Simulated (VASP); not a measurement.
**BaTiO3: X-ray absorption with a core hole**

Wanted: the near-edge structure of BaTiO3. The cell has space group P4mm. The start is a cell from a database of measured crystal structures.

Method: PBE, no spin polarisation; plane waves and PAW (Ti_sv, Ba_sv_GW, Ti_sv, O), in the first sound run; inputs show where later runs differ, in VASP 6.6.1.

The database entry behind the starting cell differs from later determinations by our own check (c/a about 0.6 % short), so it need not match the best structure at ambient conditions.

## (1) Starting point

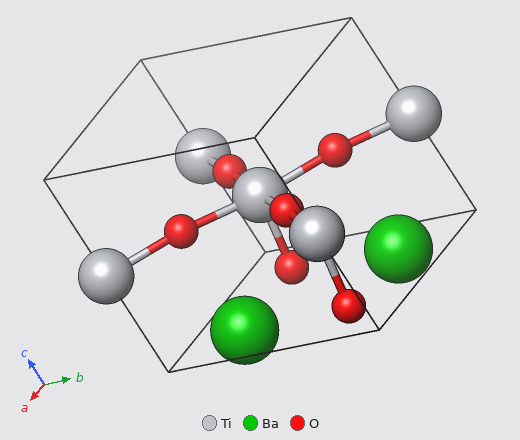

The starting structure, seen from a free direction (titanium light grey, barium green, oxygen red). Some periodic images of atoms are drawn too.

## (2) Supercell without a hole

The cell without a hole gives, with ICORELEVEL = 1, the Kohn-Sham core levels of the initial state. It is a supercell, which puts a hole 5.7 Å from its nearest image.

The input, INCAR:

```
SYSTEM = BaTiO3
PREC = Accurate
ENCUT = 400
EDIFF = 1E-05
NELM = 100
ISMEAR = 0
SIGMA = 0.05
LREAL = .FALSE.
ALGO = Normal
GGA = PE
NBANDS = 50
LASPH = .TRUE.
LWAVE = .FALSE.
LCHARG = .FALSE.
KPAR = 2
NCORE = 4
ICORELEVEL = 1
```

The input, POSCAR:

```
BaTiO3
1.0
   -3.9998000000      3.9998000000      0.0000000000
   -3.9998000000     -3.9998000000      0.0000000000
    3.9998000000      0.0000000000      4.0180000000
Ti Ba Ti O
1 2 1 6
Direct
    0.7450000000      0.2450000000      0.4900000000
    0.5000000000      0.5000000000      0.0000000000
    0.0000000000      0.0000000000      0.0000000000
    0.2450000000      0.7450000000      0.4900000000
    0.0085000000      0.5085000000      0.5170000000
    0.5085000000      0.0085000000      0.5170000000
    0.5085000000      0.5085000000      0.5170000000
    0.0085000000      0.0085000000      0.5170000000
    0.5095000000      0.0095000000      0.0190000000
    0.0095000000      0.5095000000      0.0190000000
```

The input, KPOINTS:

```
Automatic mesh
0
Gamma
3 3 3
0 0 0
```

The projector-augmented-wave data sets are Ti_sv, Ba_sv_GW, Ti_sv and O (PBE family, release 64).

The run is started by

```sh
$ mpirun -np 8 vasp_std
```

The program printed:

```text
[banner, memory and clock lines left out]
running    8 mpi-ranks, on    1 nodes
 distrk:  each k-point on    4 cores,    2 groups
 distr:  one band on    4 cores,    1 groups

 POSCAR found type information on POSCAR TiBaTiO
 POSCAR found :  4 types and      10 ions
 LDA part: xc-table for (Slater+PW92), standard interpolation
 POSCAR, INCAR and KPOINTS ok, starting setup
 FFT: planning ... GRIDC
 FFT: planning ... GRID_SOFT
 FFT: planning ... GRID
 WAVECAR not read
 entering main loop
       N       E                     dE             d eps       ncg     rms          rms(c)
DAV:   1     0.120371041209E+04    0.12037E+04   -0.30769E+04   600   0.149E+03
DAV:   2     0.176598736838E+03   -0.10271E+04   -0.99780E+03   648   0.612E+02
DAV:   3    -0.822351904240E+02   -0.25883E+03   -0.24528E+03  1034   0.277E+02
DAV:   4    -0.104018958018E+03   -0.21784E+02   -0.21643E+02  1104   0.104E+02
DAV:   5    -0.105404590906E+03   -0.13856E+01   -0.13842E+01  1120   0.213E+01    0.324E+01
DAV:   6    -0.827277414192E+02    0.22677E+02   -0.11936E+02   948   0.748E+01    0.122E+01
DAV:   7    -0.833681274278E+02   -0.64039E+00   -0.25861E+01   982   0.340E+01    0.998E+00
DAV:   8    -0.832013757630E+02    0.16675E+00   -0.22483E+00  1040   0.995E+00    0.636E+00
DAV:   9    -0.830978777332E+02    0.10350E+00   -0.63739E-01   990   0.609E+00    0.181E+00
DAV:  10    -0.831140140523E+02   -0.16136E-01   -0.16712E-01  1024   0.236E+00    0.842E-01
DAV:  11    -0.831070645103E+02    0.69495E-02   -0.22832E-02  1032   0.102E+00    0.594E-01
DAV:  12    -0.831034216102E+02    0.36429E-02   -0.22933E-02   814   0.113E+00    0.102E-01
DAV:  13    -0.831032952171E+02    0.12639E-03   -0.31034E-03   976   0.458E-01    0.105E-01
DAV:  14    -0.831032336857E+02    0.61531E-04   -0.41433E-04   904   0.125E-01    0.617E-02
DAV:  15    -0.831032197943E+02    0.13891E-04   -0.24533E-04   808   0.108E-01    0.334E-02
DAV:  16    -0.831032258694E+02   -0.60751E-05   -0.45635E-05   688   0.596E-02
   1 F= -.83103226E+02 E0= -.83103226E+02  d E =-.442559E-19
```

The job ended after 8.8 s (8 MPI ranks of Intel Xeon 6975P-C (Granite Rapids), shared host; peak memory 1.2 GiB).

The logs omit lines about the potential files and the build; timing stands in the text.

OUTCAR, selected parts (step 2):

```text
ion  position               nearest neighbor table
   1  0.745  0.245  0.490-   9 1.89   6 2.00   7 2.00   8 2.00   5 2.00  10 2.13
   2  0.500  0.500  0.000-
   3  0.000  0.000  0.000-
   4  0.245  0.745  0.490-  10 1.89   6 2.00   7 2.00   8 2.00   5 2.00   9 2.13
   5  0.008  0.508  0.517-   1 2.00   4 2.00
   6  0.508  0.008  0.517-   1 2.00   4 2.00
   7  0.508  0.508  0.517-   1 2.00   4 2.00
   8  0.008  0.008  0.517-   1 2.00   4 2.00
   9  0.510  0.010  0.019-   1 1.89   4 2.13
  10  0.010  0.510  0.019-   4 1.89   1 2.13

  LATTYP: Found a body centered tetragonal cell.
 ALAT       =     5.6565714068
 C/A-ratio  =     1.4206485558

 Subroutine GETGRP returns: Found  8 space group operations
 (whereof  4 operations were pure point group operations)

The static configuration has the point symmetry C_2v.
 The point group associated with its full space group is C_4v.

 Found      6 irreducible k-points:

   k-points           NKPTS =      6   k-points in BZ     NKDIM =      6   number of bands    NBANDS=     50

   dimension x,y,z NGX =    40 NGY =   40 NGZ =   40
   dimension x,y,z NGXF=    80 NGYF=   80 NGZF=   80

   ENCUT  =  400.0 eV  29.40 Ry    5.42 a.u.   9.22  9.22  9.25*2*pi/ulx,y,z

   NELECT =      80.0000    total number of electrons

 k-points in reciprocal lattice and weights: Automatic mesh
   0.00000000  0.00000000  0.00000000       0.037
   0.33333333  0.00000000  0.00000000       0.296
   0.33333333  0.33333333  0.00000000       0.296
  -0.33333333  0.33333333  0.00000000       0.148
   0.00000000  0.00000000  0.33333333       0.074
   0.33333333  0.00000000  0.33333333       0.148

 the core state eigenenergies are
   1-  1s  -4857.2246  2s   -526.2680  2p   -433.5213
   2-  1s -37234.6831  2s  -5872.1767  2p  -5263.3840  3s  -1227.7052  3p  -1032.6389
       3d   -749.5929  4s   -228.8627  4p   -165.9728  4d    -74.7198
   3-  1s -37234.6831  2s  -5872.1767  2p  -5263.3840  3s  -1227.7052  3p  -1032.6389
       3d   -749.5929  4s   -228.8627  4p   -165.9728  4d    -74.7198
   4-  1s  -4857.2241  2s   -526.2677  2p   -433.5210
   5-  1s   -498.6771
   6-  1s   -498.6771
   7-  1s   -498.6771
   8-  1s   -498.6771
   9-  1s   -498.7709
  10-  1s   -498.7702

 E-fermi :   5.7364

 k-point     1 :       0.0000    0.0000    0.0000
  band No.  band energies     occupation
    ...
     36       5.1674      2.00000
     37       5.1674      2.00000
     38       5.3410      2.00000
     39       5.3410      2.00000
     40       5.4294      2.00000
     41       7.2326      0.00000
     42       7.4463      0.00000
     43       7.4463      0.00000
     44       9.4098      0.00000
     45       9.5087      0.00000
    ...

 k-point     2 :       0.3333    0.0000    0.0000
  band No.  band energies     occupation
    ...
     36       4.7784      2.00000
     37       4.8206      2.00000
     38       4.8411      2.00000
     39       4.8721      2.00000
     40       5.0699      2.00000
     41       8.0061      0.00000
     42       8.1168      0.00000
     43       8.1180      0.00000
     44       9.1089      0.00000
     45       9.1354      0.00000
    ...

 k-point     3 :       0.3333    0.3333    0.0000
  band No.  band energies     occupation
    ...
     36       4.3797      2.00000
     37       4.4507      2.00000
     38       4.4672      2.00000
     39       4.5518      2.00000
     40       5.0449      2.00000
     41       8.1950      0.00000
     42       8.5692      0.00000
     43       8.6849      0.00000
     44       8.9632      0.00000
     45       9.0078      0.00000
    ...

  Total       -1.9001712     -1.9001712     -1.1108245      0.0000000      0.0000000      0.0000000
  in kB      -23.6802805    -23.6802805    -13.8432969      0.0000000      0.0000000      0.0000000
  external PRESSURE =     -20.4012860 kB  Pullay stress =       0.0000000 kB

  energy-cutoff  :      400.00
  volume of cell :      128.56
      direct lattice vectors                 reciprocal lattice vectors
    -3.999800000  3.999800000  0.000000000    -0.125006250  0.125006250  0.124440020
    -3.999800000 -3.999800000  0.000000000    -0.125006250 -0.125006250  0.124440020
     3.999800000  0.000000000  4.018000000     0.000000000  0.000000000  0.248880040

 POSITION                                       TOTAL-FORCE (eV/Angst)
 -----------------------------------------------------------------------------------
     -1.99990      1.99990      1.96882         0.000000      0.000000     -0.160530
     -3.99980      0.00000      0.00000        -0.000000      0.000000      0.033376
      0.00000      0.00000      0.00000        -0.000000      0.000000      0.033376
     -1.99990     -1.99990      1.96882         0.000000      0.000000     -0.160748
      0.00000     -1.99990      2.07731         0.000022      0.000000     -0.087320
      0.00000      1.99990      2.07731        -0.000022      0.000000     -0.087320
     -1.99990      0.00000      2.07731        -0.000000      0.000022     -0.087320
      1.99990      0.00000      2.07731        -0.000000     -0.000022     -0.087320
     -1.99990      1.99990      0.07634         0.000000      0.000000      0.302138
     -1.99990     -1.99990      0.07634        -0.000000      0.000000      0.301667
 -----------------------------------------------------------------------------------
    total drift:                               -0.000009     -0.000000     -0.000152

  FREE ENERGIE OF THE ION-ELECTRON SYSTEM (eV)
  ---------------------------------------------------
  free  energy   TOTEN  =       -83.1032258694 eV

  energy  without entropy=      -83.1032258694  energy(sigma->0) =      -83.10322587

[... 3 further parts left out ...]
```

These are scalar-relativistic Kohn-Sham levels of the ground state, with no core hole, so they are not binding energies.

This step gave:

```
free energy (TOTEN) : -83.1032 eV
Fermi energy        : 5.736 eV
pressure            : -2.040 GPa
```

The two shallowest core shells, for the first atom of each element alone. Core levels, by row:

| atom | shell | level below the valence-band top (eV) |
| --- | --- | --- |
| Ti1 | 2s | 531.7 |
| Ti1 | 2p | 439 |
| Ba2 | 4p | 171.4 |
| Ba2 | 4d | 80.15 |
| O5 | 1s | 504.1 |
| O9 | 1s | 504.2 |

## (3) K edge, Wyckoff site Ti b, full hole

This step: supercell core-hole method, PBE, full hole, no spin polarisation; plane waves and PAW (Ti_sv, Ba_sv_GW, Ti_sv, O) (VASP 6.6.1).

One core electron is taken from the first atom, which POSCAR lists as a species of its own, and NELECT stays that of the neutral valence shell, so the cell is charged against a background. NBANDS covers the range above the edge. The first density still holds the charge taken from the core, which is what the BRMIX lines of the log report.

The input, INCAR:

```
SYSTEM = BaTiO3
PREC = Accurate
ENCUT = 400
EDIFF = 1E-06
NELM = 100
ISMEAR = 0
SIGMA = 0.05
LREAL = .FALSE.
ALGO = Normal
GGA = PE
NBANDS = 120
LASPH = .TRUE.
LWAVE = .FALSE.
LCHARG = .FALSE.
KPAR = 2
ICORELEVEL = 2
CLNT = 1
CLN = 1
CLL = 0
CLZ = 1
CH_LSPEC = .TRUE.
CH_NEDOS = 1500
CH_SIGMA = 1
NELECT = 80
```

POSCAR is that of step 2.

KPOINTS is that of step 2.

The run is started by

```sh
$ mpirun -np 8 vasp_std
```

The program printed:

```text
[banner, memory and clock lines left out]
running    8 mpi-ranks, on    1 nodes
 distrk:  each k-point on    4 cores,    2 groups
 distr:  one band on    1 cores,    4 groups

 POSCAR found type information on POSCAR TiBaTiO
 POSCAR found :  4 types and      10 ions
|                                                                             |
|           W    W    AA    RRRRR   N    N  II  N    N   GGGG   !!!           |
|           W    W   A  A   R    R  NN   N  II  NN   N  G    G  !!!           |
|           W    W  A    A  R    R  N N  N  II  N N  N  G       !!!           |
|           W WW W  AAAAAA  RRRRR   N  N N  II  N  N N  G  GGG   !            |
|           WW  WW  A    A  R   R   N   NN  II  N   NN  G    G                |
|           W    W  A    A  R    R  N    N  II  N    N   GGGG   !!!           |
|                                                                             |
|     For optimal performance we recommend to set                             |
|       NCORE = 2 up to number-of-cores-per-socket                            |
|     NCORE specifies how many cores store one orbital (NPAR=cpu/NCORE).      |
|     This setting can greatly improve the performance of VASP for DFT.       |
|     The default, NCORE=1 might be grossly inefficient on modern             |
|     multi-core architectures or massively parallel machines. Do your        |
|     Unfortunately you need to use the default for GW and RPA                |
|     calculations (for HF NCORE is supported but not extensively tested      |
|     yet).                                                                   |
|                                                                             |

 LDA part: xc-table for (Slater+PW92), standard interpolation
 POSCAR, INCAR and KPOINTS ok, starting setup
 FFT: planning ... GRIDC
 FFT: planning ... GRID_SOFT
 FFT: planning ... GRID
 WAVECAR not read
 entering main loop
       N       E                     dE             d eps       ncg     rms          rms(c)
DAV:   1     0.712788918791E+03    0.71279E+03   -0.23786E+04  1440   0.636E+02
DAV:   2    -0.113561625941E+03   -0.82635E+03   -0.73258E+03  1456   0.237E+02
DAV:   3    -0.230638886340E+03   -0.11708E+03   -0.10844E+03  1688   0.903E+01
DAV:   4    -0.240789868909E+03   -0.10151E+02   -0.98380E+01  2496   0.241E+01
DAV:   5    -0.241197224792E+03   -0.40736E+00   -0.40684E+00  2040   0.433E+00BRMIX: very serious problems
 the old and the new charge density differ
 old charge density:    81.00000 new   80.00000
BRMIX: very serious problems
 the old and the new charge density differ
 old charge density:    81.00000 new   80.00000
    0.254E+01
DAV:   6    -0.231425693133E+03    0.97715E+01   -0.10224E+01  2088   0.217E+01    0.329E+01
DAV:   7    -0.231306518127E+03    0.11918E+00   -0.13500E+01  1848   0.204E+01    0.133E+01
DAV:   8    -0.228207087533E+03    0.30994E+01   -0.11053E+00  1688   0.554E+00    0.769E+00
DAV:   9    -0.227564399779E+03    0.64269E+00   -0.18923E-01  1960   0.287E+00    0.421E+00
DAV:  10    -0.227469918036E+03    0.94482E-01   -0.11829E-01  1856   0.203E+00    0.280E+00
DAV:  11    -0.227460655858E+03    0.92622E-02   -0.79409E-02  1584   0.160E+00    0.117E+00
DAV:  12    -0.227445480274E+03    0.15176E-01   -0.10508E-02  1792   0.673E-01    0.302E-01
DAV:  13    -0.227444945928E+03    0.53435E-03   -0.40643E-03  1888   0.224E-01    0.217E-01
DAV:  14    -0.227444734062E+03    0.21187E-03   -0.42695E-04  2008   0.110E-01    0.109E-01
DAV:  15    -0.227444611356E+03    0.12271E-03   -0.10797E-04  1912   0.590E-02    0.482E-02
DAV:  16    -0.227444598162E+03    0.13194E-04   -0.26434E-05  1768   0.304E-02    0.265E-02
DAV:  17    -0.227444610146E+03   -0.11984E-04   -0.10560E-05  1656   0.168E-02    0.291E-02
DAV:  18    -0.227444600684E+03    0.94622E-05   -0.28628E-06  1584   0.143E-02    0.699E-03
DAV:  19    -0.227444599898E+03    0.78539E-06   -0.47672E-07  1320   0.374E-03
   1 F= -.22744460E+03 E0= -.22744460E+03  d E =-.426696E-13
 Starting Core_Hole_Spec
 Ending Core_Hole_Spec
```

The job ended after 16 s (8 MPI ranks; peak memory 1.4 GiB).

OUTCAR, selected parts (step 3):

```text
NELECT = 80

 ion  position               nearest neighbor table
   1  0.745  0.245  0.490-   9 1.89   6 2.00   7 2.00   8 2.00   5 2.00  10 2.13
   2  0.500  0.500  0.000-
   3  0.000  0.000  0.000-
   4  0.245  0.745  0.490-  10 1.89   6 2.00   7 2.00   8 2.00   5 2.00   9 2.13
   5  0.008  0.508  0.517-   1 2.00   4 2.00
   6  0.508  0.008  0.517-   1 2.00   4 2.00
   7  0.508  0.508  0.517-   1 2.00   4 2.00
   8  0.008  0.008  0.517-   1 2.00   4 2.00
   9  0.510  0.010  0.019-   1 1.89   4 2.13
  10  0.010  0.510  0.019-   4 1.89   1 2.13

 Found      6 irreducible k-points:

   k-points           NKPTS =      6   k-points in BZ     NKDIM =      6   number of bands    NBANDS=    120

 the core state eigenenergies are
   1-  1s  -5145.3882  2s   -591.0233  2p   -509.6911
   2-  1s -37234.6850  2s  -5872.1555  2p  -5263.3661  3s  -1227.6437  3p  -1032.5779
       3d   -749.5364  4s   -228.7318  4p   -165.8347  4d    -74.5666
   3-  1s -37234.6850  2s  -5872.1555  2p  -5263.3661  3s  -1227.6437  3p  -1032.5779
       3d   -749.5364  4s   -228.7318  4p   -165.8347  4d    -74.5666
   4-  1s  -4857.8389  2s   -526.8388  2p   -434.0981
   5-  1s   -499.5239
   6-  1s   -499.5239
   7-  1s   -499.5239
   8-  1s   -499.5239
   9-  1s   -499.8994
  10-  1s   -499.3446

 E-fermi :   5.3430

 k-point     1 :       0.0000    0.0000    0.0000
  band No.  band energies     occupation
    ...
     36       4.6815      2.00000
     37       4.7009      2.00000
     38       4.9484      2.00000
     39       4.9484      2.00000
     40       5.0150      2.00000
     41       5.6154      0.00000
     42       5.8652      0.00000
     43       5.8652      0.00000
     44       7.4218      0.00000
     45       7.5422      0.00000
    ...

 k-point     2 :       0.3333    0.0000    0.0000
  band No.  band energies     occupation
    ...
     36       4.3095      2.00000
     37       4.3706      2.00000
     38       4.4918      2.00000
     39       4.5225      2.00000
     40       4.6856      2.00000
     41       6.1323      0.00000
     42       6.2294      0.00000
     43       6.2442      0.00000
     44       8.1150      0.00000
     45       8.1641      0.00000
    ...

  Total      -17.0965504    -17.0965504    -16.4569592     -0.0000000      0.0000000      0.0000000
  in kB     -213.0603292   -213.0603292   -205.0896263     -0.0000000      0.0000000      0.0000000
  external PRESSURE =    -210.4034282 kB  Pullay stress =       0.0000000 kB

 POSITION                                       TOTAL-FORCE (eV/Angst)
 -----------------------------------------------------------------------------------
     -1.99990      1.99990      1.96882        -0.000000      0.000000     -0.986899
     -3.99980      0.00000      0.00000        -0.000000      0.000000      0.072538
      0.00000      0.00000      0.00000         0.000000     -0.000000      0.072538
     -1.99990     -1.99990      1.96882        -0.000000      0.000000     -0.785956
      0.00000     -1.99990      2.07731         1.292595      0.000000     -0.111317
      0.00000      1.99990      2.07731        -1.292595      0.000000     -0.111317
     -1.99990      0.00000      2.07731         0.000000      1.292595     -0.111317
      1.99990      0.00000      2.07731         0.000000     -1.292595     -0.111317
     -1.99990      1.99990      0.07634        -0.000000      0.000000      2.178547
     -1.99990     -1.99990      0.07634         0.000000      0.000000     -0.105498
 -----------------------------------------------------------------------------------
    total drift:                               -0.000009      0.000000      0.000835

  FREE ENERGIE OF THE ION-ELECTRON SYSTEM (eV)
  ---------------------------------------------------
  free  energy   TOTEN  =      -227.4445998984 eV

  energy  without entropy=     -227.4445998984  energy(sigma->0) =     -227.44459990

[... 7 parts as in an earlier step ...]

[... 4 further parts left out ...]
```

Numbers from this step:

```
free energy (TOTEN) : -227.4446 eV
Fermi energy        : 5.343 eV
```

The imaginary dielectric function times 10^5 has structure finer than the step of the table below, so its rows give means over 2.5 eV, whole bins alone (the curve runs from 4867 to 4912 eV). Peaks (eV: height): xx 4888.39: 0.298, 4895.23: 0.158; zz 4887.99: 0.279, 4895.23: 0.150.

Smoothed further by a Gaussian, to a width of roughly 2 to 2.4 eV in all; heights scale with one over the cell volume; the energy axis is the program's own, and the fall at its high end is where NBANDS ends. The imaginary dielectric function times 10^5 by photon energy; means over each step:

| photon energy (eV) | xx | zz |
| --- | --- | --- |
| 4870.0 | 6.1e-4 | 4.3e-4 |
| 4872.5 | 0.00284 | 0.00890 |
| 4875.0 | 0.0114 | 0.0175 |
| 4877.5 | 0.0182 | 0.0198 |
| 4880.0 | 0.0165 | 0.0152 |
| 4882.5 | 0.0275 | 0.0287 |
| 4885.0 | 0.0754 | 0.0894 |
| 4887.5 | 0.248 | 0.239 |
| 4890.0 | 0.181 | 0.167 |
| 4892.5 | 0.113 | 0.105 |
| 4895.0 | 0.139 | 0.130 |
| 4897.5 | 0.119 | 0.113 |
| 4900.0 | 0.124 | 0.118 |
| 4902.5 | 0.0780 | 0.0788 |
| 4905.0 | 0.00950 | 0.0110 |
| 4907.5 | 5.3e-5 | 6.7e-5 |
| 4910.0 | 0 | 0 |

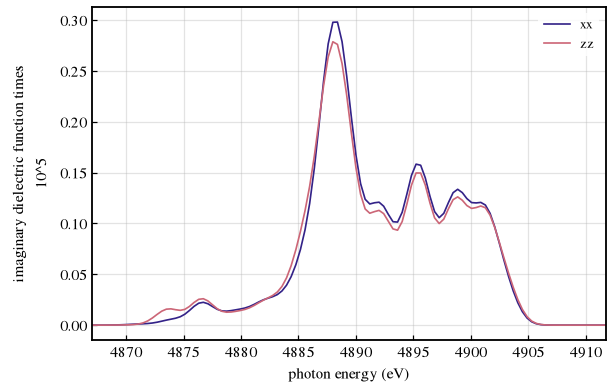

Imaginary dielectric function times 10^5, plotted against photon energy.

The smoothed xx curve reaches a tenth of its top at about 4883 eV.

[end of part 1 of 2]

[Lines on the potential files, build, host, timing and source positions are cut from VASP's logs without a mark.]

[Logs are printed without paths, hosts, clocks, repeated set-up lines and the standing remarks that a program may print on its own settings, such as how far it seeks lower states.]

[Hosts, paths, dates, database ids (printed as entryN), source tags and the programs' standing remarks are cut or masked in the printed files.]
